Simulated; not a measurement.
**Run report: Si₂NH₉, single-point calculation**

- system: Si₂NH₉, SMILES N.[SiH3][SiH3]
- method: RKS r2SCAN-D4/def2-TZVPPD

The geometry: rigid move from PBE0-D4/def2-TZVP.

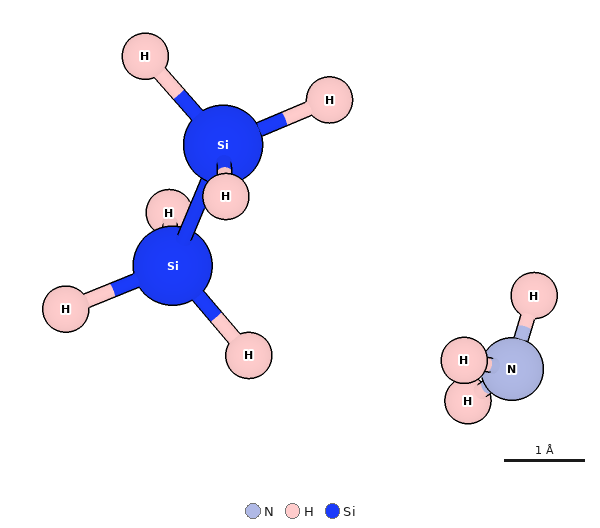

Fig. 1: The structure as given in the input (ball-and-stick view, seen at a tilt).

Input
```yaml
crystal:
  periodic: [false, false, false]
  atoms:
    - {symbol: N, position_ang: [0.092545, -0.299985, -2.624317]}
    - {symbol: H, position_ang: [1.012490, -0.552631, -2.285668]}
    - {symbol: H, position_ang: [-0.025981, 0.692300, -2.462643]}
    - {symbol: H, position_ang: [-0.585729, -0.784137, -2.049543]}
    - {symbol: Si, position_ang: [0.783770, 0.918551, 1.853340]}
    - {symbol: Si, position_ang: [-1.005682, -0.495485, 2.372672]}
    - {symbol: H, position_ang: [1.310008, 1.531569, 3.102915]}
    - {symbol: H, position_ang: [1.883903, 0.158822, 1.201612]}
    - {symbol: H, position_ang: [0.345642, 2.009037, 0.941577]}
    - {symbol: H, position_ang: [-2.091118, 0.276422, 3.034614]}
    - {symbol: H, position_ang: [-0.554468, -1.573236, 3.292992]}
    - {symbol: H, position_ang: [-1.559337, -1.127000, 1.144240]}
basis:
  gaussian: {orbitals: "def2-TZVPPD.json"}
hamiltonian: {xc: r2scan, dispersion: d4}
```

Machine: 4 threads of Arm Neoverse V1, 23 GiB of memory available, shared host.

Command:
```bash
dft run in.yaml --threads 4 --pin off --events-out ev --progress --plain --max-ram 9574MiB
```

Log
```
Functional definition: r2SCAN
  name "r2SCAN"
  cite "Furness, Kaplan, Ning, Perdew & Sun, J. Phys. Chem. Lett. 11, 8208 (2020) doi:10.1021/acs.jpclett.0c02405"
  cite "Furness, Kaplan, Ning, Perdew & Sun, J. Phys. Chem. Lett. 11, 9248 (2020) doi:10.1021/acs.jpclett.0c03077"
  parent r2scan
  parameter k0 = 0.174
  parameter k1 = 0.065
  parameter a1 = 4.9479
  exchange = r2scan_x(k0 = k0, k1 = k1, a1 = a1)
  correlation = r2scan_c
1320 factors; their error is unknown
mean field evaluation 1: about -17382.7403 eV, gradient 6.3e1 eV
mean field evaluation 2: about -17362.7799 eV, gradient 1.0e2 eV
mean field evaluation 4: about -17390.3273 eV, gradient 3.8e0 eV
mean field evaluation 8: about -17390.3654 eV, gradient 6.7e-2 eV
mean field evaluation 16: about -17390.3278 eV, gradient 4.2e-5 eV
mean field -17390.32782974 eV, -639.0827601553 hartree, gradient 4.2e-5 eV, S^2 0.000000; 0 other end points of the search recorded, 0 dependent functions left out
reference -17390.32784815 eV, -639.0827608319 hartree; 22, 22 occupied and 264, 264 virtual orbitals, 1320 factors
Total energy: -17390.37132162 eV, -639.0843584525 hartree
```

Summary

- outcome: converged
- total energy: −17390.3713 eV
- mean-field energy: −17390.3278 eV
- dispersion energy: −0.0435 eV
- SCF solution under orbital rotations: stable
- wall time: 5 s (CPU time 18 s)
- peak memory: 0.58 GiB
